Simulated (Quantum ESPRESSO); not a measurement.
# Resistivity of AlRu from phonon scattering

AlRu (space group Pm3̄m, No. 221), a = 2.953 Å. Computed with LDA in Quantum ESPRESSO: phonons by linear response on 4 × 4 × 4 wavevectors and couplings interpolated to a 26 × 26 × 26 mesh.

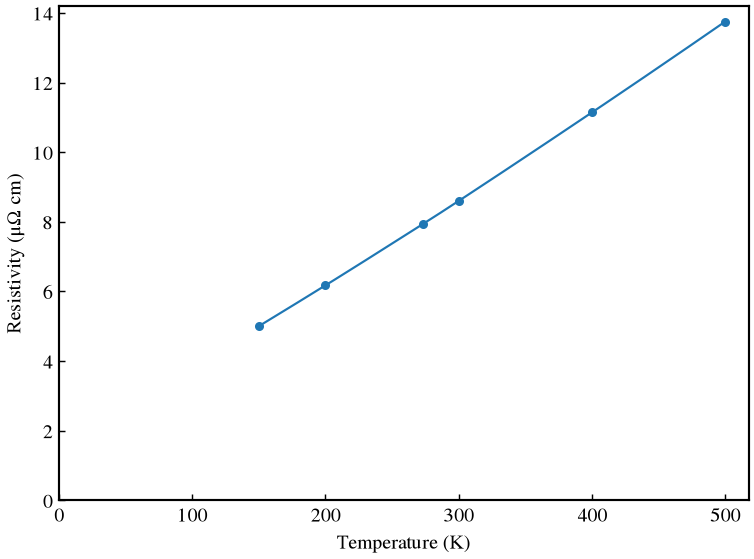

At 300 K scattering by phonons gives 8.60 μΩ cm. Above room temperature the resistivity rises as T to the power 0.92, almost in proportion to T. Impurities, defects and surfaces, which add to the resistivity of a real sample, are left out.

Measured cost of this study's runs, whether or not they are used above (LDA, AlRu, 2 atoms, k-mesh 8×8×8, cutoff 1197.3 eV), all on 8 MPI ranks of Arm Neoverse V2, shared host:

| program | run | q-mesh | fine q-mesh | dense mesh | wall time |
| --- | --- | --- | --- | --- | --- |
| Quantum ESPRESSO's pw.x | SCF | – | – | – | 3.2 s |
| Quantum ESPRESSO's ph.x | phonons by linear response | 4×4×4 | – | – | 14 min |
| Quantum ESPRESSO's epw.x | resistivity from the Boltzmann equation | 4×4×4 | 13×13×13 | 26×26×26 | 9.8 min |

Each time is that of one step. Some steps read the files of earlier runs, which need not all be listed here.

[This study's Quantum ESPRESSO runs used version 7.5.]
